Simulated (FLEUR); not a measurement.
# FeCo (Wairauite): which magnetic order is lowest, part 4 of 4

Aim: find out whether FeCo (Wairauite) carries moments, and which collinear order costs least.

FLEUR MaX-R8.1; PBE; all-electron FLAPW, Dirac cores, scalar-relativistic bands.

So far, largest spin moment in the muffin-tin sphere (μB): step 2 (start 1: ferro ++) 2.85; step 3 (run 2 (antiferro q=(0,1/2,1/2) +-+-)) 2.77; step 4 (start 3: ferri +-) 2.85; step 5 (order 4, typed as antiferro q=(0,0,1/2) +-+-) 2.86.

### Step 8. Spin–orbit coupling, moments along [001]

Level of this step: PBE; all-electron FLAPW, Dirac cores, scalar-relativistic bands with spin-orbit coupling (FLEUR).

Spin–orbit coupling ties the spins to the lattice and lets orbital moments form.

A new self-consistent run of the start ferro ++, with the moments along z.

File inp.xml:

```
<?xml version="1.0" encoding="UTF-8" standalone="no"?>
<fleurInput fleurInputVersion="0.39">
   <comment>
      FeCo
   </comment>
   <calculationSetup>
      <cutoffs Kmax="3.6" Gmax="10.8" GmaxXC="10.8" numbands="73"/>
      <scfLoop itmax="90" minDistance="0.00002" maxIterBroyd="15" imix="Anderson" alpha="0.05" precondParam="0.0" spinf="2.0" sdNocoIR="T"/>
      <coreElectrons ctail="T" frcor="F" kcrel="0" coretail_lmax="0"/>
      <xcFunctional name="pbe" relativisticCorrections="F"/>
      <magnetism jspins="2"/>
      <soc l_soc="T" theta="0.0" phi="0.0" spav="F"/>
      <expertModes spex="0" secvar="F"/>
      <geometryOptimization l_f="F" forcealpha="1.0" forcemix="BFGS" epsdisp="0.00001" epsforce="0.00001"/>
      <ldaU l_linMix="F" mixParam="0.05" spinf="1.0"/>
   </calculationSetup>
   <cell>
      <bzIntegration valenceElectrons="33.0" mode="hist" fermiSmearingEnergy="0.00110248">
         <kPointListSelection listName="default-1"/>
         <xi:include xmlns:xi="http://www.w3.org/2001/XInclude" href="kpts.xml"> </xi:include>
      </bzIntegration>
      <xi:include xmlns:xi="http://www.w3.org/2001/XInclude" href="sym.xml"> </xi:include>
      <bulkLattice scale="1.0">
         <bravaisMatrix>
            <row-1>    5.3989475379821998     0.0000000000000000     0.0000000000000000</row-1>
            <row-2>    0.0000000000000000     5.3989475379821998     0.0000000000000000</row-2>
            <row-3>    0.0000000000000000     0.0000000000000000     5.3989475379821998</row-3>
         </bravaisMatrix>
      </bulkLattice>
   </cell>
   <atomSpecies>
      <species name="Iron (Fe) 2.801" element="Fe" atomicNumber="26">
         <mtSphere radius="2.28" gridPoints="753" logIncrement="0.016"/>
         <atomicCutoffs lmax="8" lnonsphr="6"/>
         <electronConfig flipSpins="F">
            <coreConfig>(1s1/2) (2s1/2) (2p1/2) (2p3/2)</coreConfig>
            <valenceConfig>(3s1/2) (3p1/2) (3p3/2) (4s1/2) (3d3/2) (3d5/2)</valenceConfig>
            <stateOccupation state="(3d3/2)" spinUp="1.4005" spinDown="0.9995"/>
            <stateOccupation state="(3d5/2)" spinUp="3.0" spinDown="0.6"/>
         </electronConfig>
         <energyParameters s="4" p="4" d="3" f="4"/>
         <lo type="SCLO" l="0" n="3" eDeriv="0"/>
         <lo type="SCLO" l="1" n="3" eDeriv="0"/>
      </species>
      <species name="Cobalt (Co2.000" element="Co" atomicNumber="27">
         <mtSphere radius="2.28" gridPoints="753" logIncrement="0.016"/>
         <atomicCutoffs lmax="8" lnonsphr="6"/>
         <electronConfig flipSpins="F">
            <coreConfig>(1s1/2) (2s1/2) (2p1/2) (2p3/2)</coreConfig>
            <valenceConfig>(3s1/2) (3p1/2) (3p3/2) (4s1/2) (3d3/2) (3d5/2)</valenceConfig>
            <stateOccupation state="(3d3/2)" spinUp="1.5" spinDown="1.3"/>
            <stateOccupation state="(3d5/2)" spinUp="3.0" spinDown="1.2"/>
         </electronConfig>
         <energyParameters s="4" p="4" d="3" f="4"/>
         <lo type="SCLO" l="0" n="3" eDeriv="0"/>
         <lo type="SCLO" l="1" n="3" eDeriv="0"/>
      </species>
   </atomSpecies>
   <atomGroups>
      <atomGroup species="Iron (Fe) 2.801">
         <relPos label="                   1">1.000/2.000 1.000/2.000 1.000/2.000</relPos>
         <force calculate="T" relaxXYZ="TTT"/>
      </atomGroup>
      <atomGroup species="Cobalt (Co2.000">
         <relPos label="                   2">.0000000000 .0000000000 .0000000000</relPos>
         <force calculate="T" relaxXYZ="TTT"/>
      </atomGroup>
   </atomGroups>
   <output dos="F" band="F" slice="F">
      <bandDOS minEnergy="-.5*Htr" maxEnergy="0.5*Htr" sigma="0.015" storeEVData="T"/>
      <plotting iplot="0" polar="F">
         <plot TwoD="T" vec1="  1.0  0.0  0.0" vec2="  0.0  1.0  0.0" vec3="  0.0  0.0  1.0" zero="  0.0  0.0  0.0" file="plot"/>
      </plotting>
      <moessbauerParams electricFieldGradient="F" isomerShift="F" coreHyperfine="F" valenceHyperfine="F"/>
   </output>
</fleurInput>
```

File crystal.txt:

```
FeCo
&input film=F cartesian=F /
2.85700000000  0.00000000000  0.00000000000
0.00000000000  2.85700000000  0.00000000000
0.00000000000  0.00000000000  2.85700000000
1.8897261246
1.0 1.0 1.0

2
26 0.50000000000  0.50000000000  0.50000000000 : 2.801
27 0.00000000000  0.00000000000  0.00000000000 : 2.000

&soc 0.0000000 0.0000000 /
&kpt div1=10 div2=10 div3=10 gamma=T /
```

Command:

```sh
$ OMP_NUM_THREADS=1 inpgen -f crystal.txt > inpgen.log  # inp.xml is then edited as shown
$ OMP_NUM_THREADS=1 mpirun -n 4 fleur_MPI > fleur.log
```

Log:

```text
[banner, memory and clock lines left out]
Welcome to FLEUR        (www.flapw.de)
      MaX-Release 8.1          (www.max-centre.eu)

 ========== k-point set info ==========
 Selected k-point list: default-1
 k-point list type: mesh
 0 x 0 x 0
 Number of k points: 164

 [... set-up left out ...]
 Iteration:     1   Distance:      15.95877880 me/bohr^3
 Iteration:     2   Distance:      11.90762962 me/bohr^3
 Iteration:     3   Distance:      11.13292909 me/bohr^3
 Iteration:     4   Distance:       8.20111006 me/bohr^3
 Iteration:     5   Distance:       7.00253553 me/bohr^3
 Iteration:     6   Distance:       1.15004662 me/bohr^3
 Iteration:     7   Distance:       1.01652700 me/bohr^3
 Iteration:     8   Distance:       0.34743646 me/bohr^3
 Iteration:     9   Distance:       0.35691914 me/bohr^3
 Iteration:    10   Distance:       0.10814587 me/bohr^3
 Iteration:    11   Distance:       0.14652532 me/bohr^3
 Iteration:    12   Distance:       0.01271450 me/bohr^3
 Iteration:    13   Distance:       0.01571884 me/bohr^3
 Iteration:    14   Distance:       0.00238153 me/bohr^3
 Iteration:    15   Distance:       0.00906016 me/bohr^3
 Iteration:    16   Distance:       0.00303459 me/bohr^3
 Iteration:    17   Distance:       0.00279542 me/bohr^3
 Iteration:    18   Distance:       0.00199395 me/bohr^3
 Iteration:    19   Distance:       0.00034819 me/bohr^3
 Iteration:    20   Distance:       0.00007622 me/bohr^3
 Iteration:    21   Distance:       0.00010139 me/bohr^3
 Iteration:    22   Distance:       0.00003233 me/bohr^3
 Iteration:    23   Distance:       0.00000621 me/bohr^3

 ********************************************************************
 Run finished successfully
 Stop message:
   all done
 ********************************************************************

--- out.xml (last complete iteration) ---
<iteration numberForCurrentRun="   23" overallNumber="   23">
         [... left out ...]
         <bandgap value="0.0000000000" units="eV"/>
         <sumValenceSingleParticleEnergies value="-28.2134836615" units="Htr"/>
         <FermiEnergy value="0.3556586742" units="Htr"/>
         [... left out ...]
         <magneticMomentsInMTSpheres units="muBohr">
            <globalMagMoment atomType="1" vec="0.00000   0.00000   2.85026"/>
            <globalMagMoment atomType="2" vec="0.00000   0.00000   1.81659"/>
         </magneticMomentsInMTSpheres>
         <orbitalMomentsInMTSpheres units="muBohr">
            <globalMagMoment atomType="1" vec="0.00000   0.00000   0.05480"/>
            <globalMagMoment atomType="2" vec="0.00000   0.00000   0.06856"/>
         </orbitalMomentsInMTSpheres>
         [... left out ...]
         <totalEnergy value="    -2666.2847776436" units="Htr">
            <sumOfEigenvalues value="    -1538.4259647309">
               <coreElectrons value="-1510.2124810694"/>
               <valenceElectrons value="-28.2134836615"/>
            </sumOfEigenvalues>
         [... left out ...]
            <freeEnergy value="-2666.2849213151"/>
            <extrapolationTo0K value="-2666.2848494794"/>
         </totalEnergy>
         <densityConvergence units="me/bohr^3">
            <chargeDensity spin="1" distance="0.0000024312"/>
            <chargeDensity spin="2" distance="0.0000056134"/>
            <overallChargeDensity distance="0.0000060205"/>
            <spinDensity distance="0.0000062125"/>
         </densityConvergence>
      </iteration>
```

Wall time 48 s (4 MPI ranks of AMD EPYC 9R45, shared host); peak memory 0.36 GiB.

Spin moment in the muffin-tin sphere by atom:

```csv
atom,spin moment in the muffin-tin sphere (μB)
Fe1,2.85
Co2,1.82
```

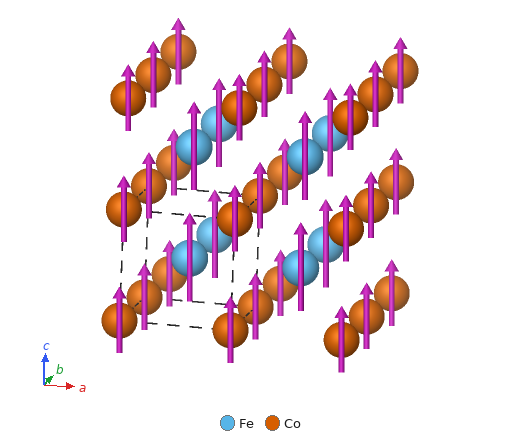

Spin moment in the muffin-tin sphere as arrows, the longest 2.85 μB. Up and down stand for the sign. Arrows give size and sign along the axis of quantisation, drawn up and down the page. 2×2×2 cells are drawn. Some periodic images of atoms are drawn too.

This step gave:

* free energy: -72553.3088 eV
* program's band gap on this mesh (in a metal only a level spacing): 0 eV
* magnetization: 4.553 μB
* final state: ferromagnetic
* orbital moment along the spin: 0.0548 μB

Orbital moment in the sphere, along the spin axis by atom:

```csv
atom,"orbital moment in the sphere, along the spin axis (μB)"
Fe1,0.0548
Co2,0.0686
```

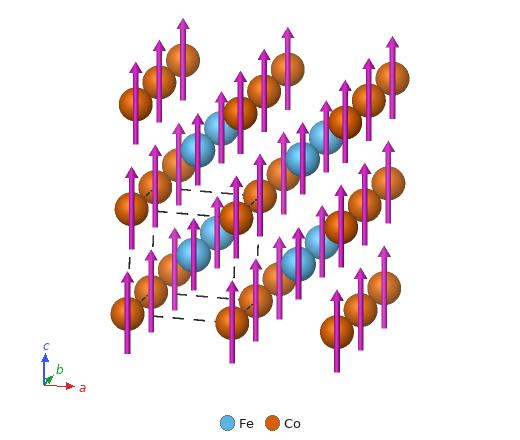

Orbital moment in the sphere, along the spin axis as arrows, the longest 0.0686 μB. Up and down stand for the sign. Arrows give size and sign along the axis of quantisation, drawn up and down the page. 2×2×2 cells are drawn. Some periodic images of atoms are drawn too.

### Step 9. Outcome

```
lowest state found                                                          : ferromagnetic (typed ferro ++)
largest site spin moment                                                    : 2.85 μB
next finished state                                                         : antiferromagnetic, 240 meV a seeded atom higher
energy gained by spin polarisation                                          : 622 meV a seeded atom
orbital moment on the atom of largest spin, along its spin (spin–orbit run) : 0.0548 μB
```

What this shows: The lowest state found is ferromagnetic, reached from the start ferro ++, with moments up to 2.85 μB. The next finished state costs 240 meV a seeded atom. 1 start left the typed pattern (a sign turned, or a seeded moment died or shrank under 0.15 μB), so such an energy belongs to the state reached, not the one typed. The orbital moment is parallel to the spin. This is the lowest of 5 finished starts, no proof of the ground state.

[Logs and program files are shortened in this print: banners, set-up blocks, solver, clock and traceback lines can be left out without a mark of their own.]

[Logs are printed without paths, hosts, clocks, repeated set-up lines and the standing remarks that a program may print on its own settings, such as how far it seeks lower states.]

[Hosts, paths, dates, database ids (printed as entryN), source tags and the programs' standing remarks are cut or masked in the printed files.]

[Where a cell is said to come from a database of computed structures, the database is the Materials Project.]
